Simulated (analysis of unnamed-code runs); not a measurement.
# A hopping polaron: hole on O in Na₂WO₄

In Na₂WO₄ (Fd3̄m) one electron was removed, and the hole traps itself on an O atom with the lattice distorted round it. The picture follows the energy (PBEsol+U, 56 atoms) while all atoms move in a straight line from the structure with the hole on one atom to that with it on another, 3.2 Å away, keeping the lowest state found at each point.

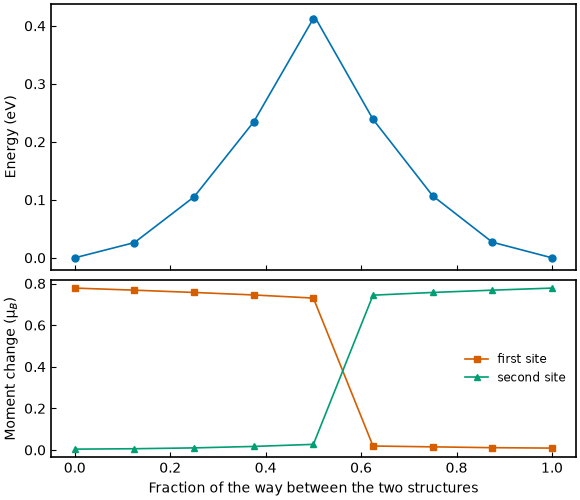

The energy rises to about 0.42 eV, where the state with the hole on the first atom crosses that with it on the second, 0.50 of the way along, and both ends are alike. At the start the hole sits on the first O atom, whose moment differs from that in the host by 0.78 μB; at the end it sits on the second. The straight line between the structures isn't the lowest path, and only a few of its points were run, so this is a rough figure for the barrier. Both the trapping and the barrier depend on the U that was chosen.

Unless a measurement is named, the values are calculated.

Wall times in the study that this comes from, which may hold more runs than are used here (Na2WO4, 56 atoms, k-mesh 1×1×1, cutoff 420 eV), all on 8 threads of Arm Neoverse V2, shared host:

| run | level | charge | runs | wall time |
| --- | --- | --- | --- | --- |
| relaxation of atoms | PBEsol+U | 0 | 1 | 10 s |
| relaxation of atoms | PBEsol+U, spin-polarised | +1 | 2 | 43 to 45 s each |
| SCF, from a saved state | PBEsol+U, spin-polarised | +1 | 10 | 16 to 37 s each |
| SCF | PBEsol+U, spin-polarised | +1 | 1 | 55 s |

Each time is that of one step. Some steps read the files of earlier runs, which need not all be listed here.
